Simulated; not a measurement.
# Cs₃Pb₂Cl₇: electron bands

A slab with the composition Cs₃Pb₂Cl₇, 11.5 Å thick; a = 5.735 Å in the plane. These bands were computed with PBE and spin–orbit coupling (a plane-wave cutoff of 420 eV and 6 × 6 × 1 k-points). Zero is the top of the valence band.

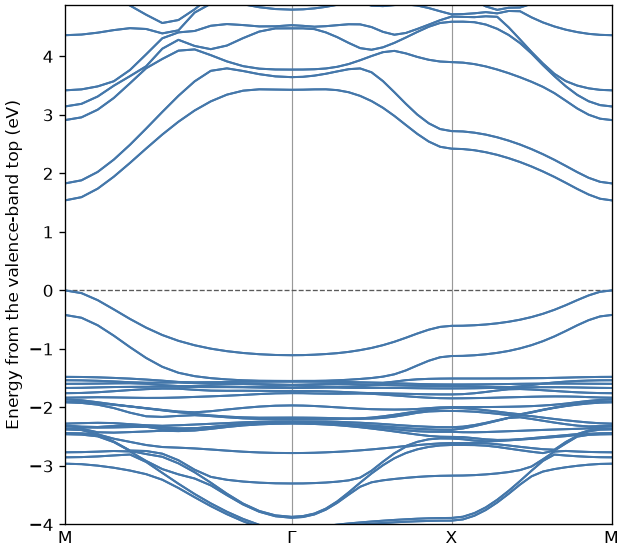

Both band edges lie at M on this path. The smallest gap on the path, 1.54 eV, is a vertical one to within 0.01 eV. Gaps from PBE tend to fall short of measured ones, often by a third or more.

| point | highest filled (eV) | lowest empty (eV) | difference (eV) |
| --- | --- | --- | --- |
| M | 0.00 | 1.54 | 1.54 |
| Γ | −1.11 | 3.43 | 4.54 |
| X | −0.60 | 2.42 | 3.03 |

Measured cost: 13 min on 4 threads of Arm Neoverse V2, shared host (SCF, fields at the nuclei and bands, PBE, spin-orbit, Cs3Pb2Cl7, 12 atoms, k-mesh 6×6×1, cutoff 420 eV).
